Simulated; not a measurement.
**NMR shift of metallic TaAl3 from a Zeeman field**

Aim: the contact shift that conduction electrons give to the nuclei of TaAl3, and how far it is converged.

Program: an electronic-structure code. Level of theory: DFT, PBE, plane-wave PAW, default files (PAW set soft_2), collinear spin, scalar-relativistic. Results are calculated unless marked as measured.

## (1) The starting structure

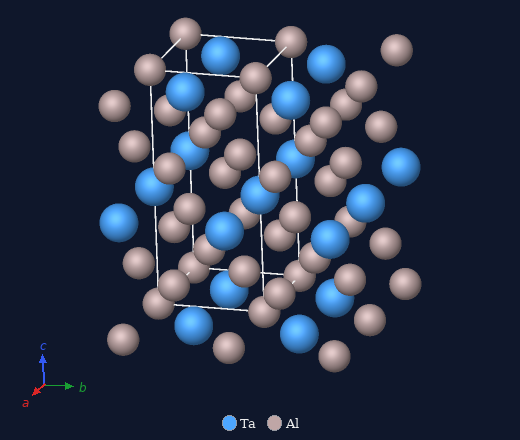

Start, viewed slightly off an axis; tantalum blue, aluminium light grey. 2×2×1 cells are drawn. This picture shows the conventional cell, with its axes. Some periodic images of atoms are drawn too.

The cell is an entry of the Crystallography Open Database; it need not be the form that is stable at ambient conditions.

## (2) Applying a field to the spins

A field acting on the spins alone polarises the electrons at the Fermi level, and through exchange the cores. The spin density that this leaves at a nucleus gives the contact field (2μ₀/3) μB ρ_s, and its ratio to B is the isotropic contact shift K; the spin-dipolar anisotropy is not included. The field, 400 T, is far above laboratory fields so that the moment stands clear of numerical noise; it splits the spins by 46 meV, against a smearing of 50 meV. The net moment comes from states near the Fermi level, so the mesh must be dense.

File input.yaml:

```yaml
crystal:
  lattice:
    - [-1.9206, 1.9206, 4.2701]
    - [1.9206, -1.9206, 4.2701]
    - [1.9206, 1.9206, -4.2701]
  atoms:
    - { symbol: Ta, position: [0.5, 0.5, 0.0] }
    - { symbol: Al, position: [0.25, 0.75, 0.5] }
    - { symbol: Al, position: [0.75, 0.25, 0.5] }
    - { symbol: Al, position: [0.0, 0.0, 0.0] }
kpoints:
  mp_grid: { grid: [16, 16, 16] }
scf:
  lower_state_search: "off"
  occupations: { method: fermi_dirac, width: 0.05 }
  convergence: { dr2_threshold: 1.0e-10 }
hamiltonian:
  xc: pbe
output:
  efg:
    contact_densities: true
    quadrupole_moments_barn: { Ta: 3.17, Al: 0.1466 }
  forces: false
  dos: { de: 0.02 }
  write_density: true
  write_potential: true
  elf: true
  volumetric_format: npy
magnetization:
  spin_polarized: true
  magnetic_field: 400
```

Command:

```
dft run input.yaml --threads 4 --pin off --max-ram 8192MiB --backend cpu --events-out ev --progress --plain --runs-dir out
```

Numbers of over 12 decimals in the logs are rounded to 6 here.

The program printed:

```text
[a pick of lines, long numbers rounded; other set-up, energy and force rows are left out]
Functional definition: PBE
Basis set: ecut = 420 eV, 1219 PW (Γ)
Symmetry: 16 space group operations
k-points: 349 of 4096
SCF iter   1: F=—  HF=-11543.824121 eV  |F-HF|=—  |Δ(HF+E_count)|=         —  Δρ=2.95e-2 (↑2.87e-2 ↓2.95e-2)  dr2=5.46e-1  dr2_m=3.76e-1  M=2.508 μB ∫|m|=2.508 μB  ethr=2.99e-3  ⟨swp⟩=1.0  Hψ=87574  notcnv=0
SCF iter   2: F=—  HF=-11545.853306 eV  |F-HF|=—  |Δ(HF+E_count)|=         —  Δρ=2.73e-2 (↑2.73e-2 ↓2.57e-2)  dr2=6.24e-1  dr2_m=2.60e-1  M=0.295 μB ∫|m|=0.421 μB  β_m=0.30  ethr=2.48e-3  ⟨swp⟩=2.5  Hψ=17533  notcnv=0
preconditioner: auto → Kerker (q_TF=auto, 2.289 Å⁻¹)  [metal: Δε(μ)=0.007 eV  Ē_g=7.020 eV  σ=0.050 eV  W_gap=0.03  n_scr=10 (ndim 8)  ℏωp=17.5 eV  f_vac=0.000  D(μ)=1.07/eV (n_scr^D=2)]
SCF iter   3: F=—  HF=-11545.949616 eV  |F-HF|=—  |Δ(HF+E_count)|=   9.63e-2  Δρ=2.05e-2 (↑2.05e-2 ↓2.02e-2)  dr2=4.13e-1  dr2_m=1.46e-1  M=0.200 μB ∫|m|=0.320 μB  β_m=0.30  ethr=2.48e-3  ⟨swp⟩=1.0  Hψ=11879  notcnv=0
SCF iter   4: F=—  HF=-11545.913338 eV  |F-HF|=—  |Δ(HF+E_count)|=   3.63e-2  Δρ=1.28e-2 (↑1.09e-2 ↓1.28e-2)  dr2=2.61e-2  dr2_m=7.86e-2  M=0.142 μB ∫|m|=0.251 μB  β_m=0.30  ethr=1.88e-3  ⟨swp⟩=3.0  Hψ=23141  notcnv=0
SCF iter   5: F=—  HF=-11545.955893 eV  |F-HF|=—  |Δ(HF+E_count)|=   4.26e-2  Δρ=8.85e-3 (↑8.46e-3 ↓8.85e-3)  dr2=1.99e-3  dr2_m=4.28e-2  M=0.113 μB ∫|m|=0.209 μB  β_m=0.30  ethr=1.19e-4  ⟨swp⟩=2.4  Hψ=20180  notcnv=0  defer=61
SCF iter   6: F=—  HF=-11545.983153 eV  |F-HF|=—  |Δ(HF+E_count)|=   2.73e-2  Δρ=6.47e-3 (↑6.47e-3 ↓6.34e-3)  dr2=4.96e-4  dr2_m=2.35e-2  M=0.092 μB ∫|m|=0.175 μB  β_m=0.30  ethr=9.04e-6  ⟨swp⟩=2.0  Hψ=19092  notcnv=0  defer=61
SCF iter   7: F=—  HF=-11545.998613 eV  |F-HF|=—  |Δ(HF+E_count)|=   1.55e-2  Δρ=4.76e-3 (↑4.75e-3 ↓4.76e-3)  dr2=1.46e-5  dr2_m=1.30e-2  M=0.076 μB ∫|m|=0.147 μB  β_m=0.30  ethr=2.25e-6  ⟨swp⟩=2.0  Hψ=18370  notcnv=0  defer=61
SCF iter   8: F=—  HF=-11546.007138 eV  |F-HF|=—  |Δ(HF+E_count)|=   8.52e-3  Δρ=3.59e-3 (↑3.54e-3 ↓3.59e-3)  dr2=1.47e-5  dr2_m=7.33e-3  M=0.064 μB ∫|m|=0.125 μB  β_m=0.30  ethr=6.61e-8  ⟨swp⟩=3.4  Hψ=23890  notcnv=0  defer=61
SCF iter   9: F=—  HF=-11546.011942 eV  |F-HF|=—  |Δ(HF+E_count)|=   4.80e-3  Δρ=2.72e-3 (↑2.66e-3 ↓2.72e-3)  dr2=1.62e-5  dr2_m=4.17e-3  M=0.054 μB ∫|m|=0.106 μB  β_m=0.65  ethr=6.61e-8  ⟨swp⟩=3.2  Hψ=23137  notcnv=0  defer=61
SCF iter  10: F=—  HF=-11546.018583 eV  |F-HF|=—  |Δ(HF+E_count)|=   6.64e-3  Δρ=3.21e-4 (↑3.21e-4 ↓3.09e-4)  dr2=2.05e-6  dr2_m=5.72e-5  M=0.024 μB ∫|m|=0.038 μB  β_m=0.82  ethr=6.61e-8  ⟨swp⟩=3.9  Hψ=29425  notcnv=0  defer=61
SCF iter  11: F=—  HF=-11546.018721 eV  |F-HF|=—  |Δ(HF+E_count)|=         —  Δρ=2.20e-4 (↑2.20e-4 ↓1.90e-4)  dr2=2.09e-6  dr2_m=2.43e-5  M=0.016 μB ∫|m|=0.016 μB  β_m=0.82  ethr=9.33e-9  ⟨swp⟩=6.8  Hψ=57239  notcnv=0  defer=158
SCF iter  12: F=—  HF=-11546.018752 eV  |F-HF|=—  |Δ(HF+E_count)|=   3.10e-5  Δρ=8.88e-5 (↑8.07e-5 ↓8.88e-5)  dr2=2.13e-7  dr2_m=4.14e-6  M=0.018 μB ∫|m|=0.018 μB  β_m=0.91  ethr=9.33e-9  ⟨swp⟩=2.0  Hψ=24815  notcnv=0  defer=159
SCF iter  13: F=—  HF=-11546.018760 eV  |F-HF|=—  |Δ(HF+E_count)|=   7.84e-6  Δρ=2.41e-5 (↑2.41e-5 ↓1.26e-5)  dr2=3.17e-7  dr2_m=1.82e-7  M=0.019 μB ∫|m|=0.019 μB  β_m=0.92  ethr=9.67e-10  ⟨swp⟩=3.2  Hψ=23642  notcnv=0  defer=159
SCF iter  14: F=—  HF=-11546.018760 eV  |F-HF|=—  |Δ(HF+E_count)|=   3.81e-7  Δρ=6.29e-6 (↑4.47e-6 ↓6.29e-6)  dr2=6.43e-9  dr2_m=1.65e-8  M=0.019 μB ∫|m|=0.020 μB  β_m=0.96  ethr=9.67e-10  ⟨swp⟩=2.1  Hψ=18019  notcnv=0  defer=159
SCF iter  15: F=—  HF=-11546.018761 eV  |F-HF|=—  |Δ(HF+E_count)|=   5.36e-8  Δρ=5.06e-7 (↑5.06e-7 ↓4.94e-7)  dr2=1.61e-11  dr2_m=1.42e-10  M=0.019 μB ∫|m|=0.020 μB  β_m=0.98  ethr=1.00e-12  ⟨swp⟩=4.0  Hψ=48513  notcnv=0
SCF iter  16: F=-11546.018761 eV  HF=-11546.018761 eV  |F-HF|=3.64e-12  |Δ(HF+E_count)|=  6.02e-10  Δρ=5.10e-8 (↑5.10e-8 ↓4.87e-8)  dr2=3.71e-13  dr2_m=1.38e-12  M=0.019 μB ∫|m|=0.020 μB  β_m=0.99  ethr=1.00e-12  ⟨swp⟩=3.0  Hψ=26854  notcnv=0
SCF iter  17: F=-11546.018761 eV  HF=-11546.018761 eV  |F-HF|=0.00e0  |Δ(HF+E_count)|=  1.82e-12  Δρ=4.28e-9 (↑4.28e-9 ↓4.10e-9)  dr2=9.80e-15  dr2_m=8.37e-15  M=0.019 μB ∫|m|=0.020 μB  ethr=1.00e-12  ⟨swp⟩=1.0  Hψ=26078  notcnv=0
SCF converged after 17 iterations
Magnetization: 0.0190 μB (11.0095 up, 10.9905 down)
Absolute magnetization: 0.0199 μB (∫|ρ↑−ρ↓|, with the PAW one-centre terms)
Per-site moments (μB) at R_I (Å): [(0.010758, 1.120407), (0.000383329, 1.120407), (0.000383329, 1.120407), (0.000562896, 1.120407)]
Free energy (F): -11546.018761 eV
Fermi energy:    11.819645 eV
--- PAW observables at the nuclei: V_zz in 10²¹ V/m², potentials from the cell's mean, atoms counted from 1 ---
  atom   1  Ta V_zz =   -23.132697   η = 0.0000   by run symmetry: allowed   C_q = -1773.1272 MHz
            electrostatic potential = -14491.054525 V   contact ρ = 8154426.230613 e/Å³   contact ρ_s (e/Å³): all electrons +0.048605, valence +0.057148
  atom   2  Al V_zz =    -0.920985   η = 0.0000   by run symmetry: allowed   C_q = -3.2647 MHz
            electrostatic potential = -1235.315603 V   contact ρ = 10083.720085 e/Å³   contact ρ_s (e/Å³): all electrons -0.008303, valence -0.008425
  atom   3  Al V_zz =    -0.920985   η = 0.0000   by run symmetry: allowed   C_q = -3.2647 MHz
            electrostatic potential = -1235.315603 V   contact ρ = 10083.720085 e/Å³   contact ρ_s (e/Å³): all electrons -0.008303, valence -0.008425
  atom   4  Al V_zz =    +4.250052   η = 0.0000   by run symmetry: allowed   C_q = +15.0655 MHz
            electrostatic potential = -1235.335441 V   contact ρ = 10086.727580 e/Å³   contact ρ_s (e/Å³): all electrons -0.007926, valence -0.008026
--- Band table (eV; the first three rows and the last of 698) ---
  k-point 0 ↑: bands = ["-55.8503", "-22.4751", "-22.4751", "-22.2953", "0.8538", "7.7595", "8.7750", "8.9293", "9.5432", "9.5432", "11.9375", "13.0651", "13.0651", "13.5006", "13.7390", "16.1544", "16.7113"]
  k-point 1 ↑: bands = ["-55.8502", "-22.4770", "-22.4767", "-22.2951", "0.9428", "7.8415", "8.5655", "8.8984", "9.2915", "9.7651", "11.4152", "13.1794", "13.2402", "13.6557", "13.8539", "16.2936", "16.7332"]
  k-point 2 ↑: bands = ["-55.8500", "-22.4823", "-22.4812", "-22.2943", "1.2073", "8.0787", "8.2327", "8.7279", "8.8245", "10.0963", "10.4450", "13.4011", "13.4758", "13.5305", "14.6862", "16.3110", "16.8330"]
  k-point 348 ↓: bands = ["-55.7987", "-22.4224", "-22.4224", "-22.2461", "2.9984", "3.1544", "8.4111", "10.4534", "10.4534", "10.5420", "11.8033", "11.8033", "12.1948", "14.7322", "17.0769", "17.4293", "17.4434"]
```

Wall time 24 s (4 threads of Arm Neoverse V1, shared host); peak memory 0.85 GiB.

The moment is 0.0190 μB a cell, a spin susceptibility of 6.64 × 10⁻⁶ emu per mole of atoms. With 7.769 T for 1 e/Å³:

```tsv
site	nucleus	contact shift (ppm)	from valence states	rest (mostly cores)
Ta	181Ta	944	1110	-166
Al(1)	27Al	-161	-164	2.4
Al(2)	27Al	-154	-156	1.9
```

The split depends on the files: semicore shells that they treat as valence count in the first part.

## (3) Is the response linear?

The shift is a ratio that holds only while the moment grows in step with the field, so the field is doubled.

Changes to input.yaml since step 2:

```diff
@@ -23,9 +23,4 @@
   forces: false
-  dos: { de: 0.02 }
-  write_density: true
-  write_potential: true
-  elf: true
-  volumetric_format: npy
 magnetization:
   spin_polarized: true
-  magnetic_field: 400
+  magnetic_field: 800
```

The program printed:

```text
[a pick of lines, long numbers rounded; other set-up, energy and force rows are left out]
[...]
Basis set: ecut = 420 eV, 1219 PW (Γ)
[... 1 set-up line as in the run before ...]
k-points: 349 of 4096
[...]
SCF converged after 17 iterations
Magnetization: 0.0368 μB (11.0184 up, 10.9816 down)
Absolute magnetization: 0.0383 μB (∫|ρ↑−ρ↓|, with the PAW one-centre terms)
Per-site moments (μB) at R_I (Å): [(0.020569, 1.120407), (0.000780849, 1.120407), (0.000780849, 1.120407), (0.00116006, 1.120407)]
Free energy (F): -11546.019410 eV
Fermi energy:    11.824773 eV
[...]
atom   1  Ta V_zz =   -23.110407   η = 0.0000   by run symmetry: allowed   C_q = -1771.4187 MHz
[...]
atom   2  Al V_zz =    -0.921508   η = 0.0000   by run symmetry: allowed   C_q = -3.2665 MHz
[...]
atom   3  Al V_zz =    -0.921508   η = 0.0000   by run symmetry: allowed   C_q = -3.2665 MHz
[...]
atom   4  Al V_zz =    +4.248614   η = 0.0000   by run symmetry: allowed   C_q = +15.0604 MHz
[...]
```

It took 21 s on 4 threads; peak memory 0.84 GiB.

The moment goes from 0.0190 to 0.0368 μB, a factor of 1.93, and the shift of Ta from 944 to 1110 ppm. The response is not linear at these fields: Ta moves by +170 ppm, Al(1) moves by +8 ppm and Al(2) moves by +8 ppm, so the values depend on the field used.

## (4) How settled the numbers are

Each row names what differs in the settings from the first run, the PAW files staying the same unless named (PBE, default files (PAW set soft_2), mesh 16×16×16, fermi dirac smearing of 0.05 eV, cutoff 420 eV, 400 T). Shifts in ppm; times on 4 threads of Arm Neoverse V1, shared host.

```tsv
run	time	χ_s (10⁻⁶ emu/mol)	Ta	Al(1)	Al(2)
first run	24 s	6.64	944	-161	-154
PBEsol	20 s	6.59	1060	-138	-138
volume × 1.040	21 s	7.42	2160	-174	-173
LDA	21 s	6.17	611	-100	-110
```

## (5) Outcome

```
181Ta contact shift       : 944 ppm
27Al contact shift, Al(1) : -161 ppm
27Al contact shift, Al(2) : -154 ppm
spin susceptibility       : 6.64 × 10⁻⁶ emu per mole of atoms
```

**Reading.** The spin part of the Knight shift is 944 ppm on Ta, -161 ppm on Al(1) and -154 ppm on Al(2) in the first run. For its size, with shifts under 60 ppm counted as 60, Ta moves most with the settings. No row of the table has a finer mesh on this cell, so the value may still hold a sampling error. Another functional changes the shift of Ta by +13 % (PBEsol) and -35 % (LDA). Over the rows of this table on the first cell the shift spans 611 to 1060 ppm on Ta, -161 to -100 ppm on Al(1) and -154 to -110 ppm on Al(2). 1 further run of this session (failed, refused or on trial settings) is not shown. The orbital shift is left out; on d- and f-block metals such as Ta it can be large. Spin-orbit coupling is missing.

[Logs are printed without paths, hosts, clocks, repeated set-up lines and the standing remarks that a program may print on its own settings, such as how far it seeks lower states.]

[Hosts, paths, dates, database ids (printed as entryN), source tags and the programs' standing remarks are cut or masked in the printed files.]
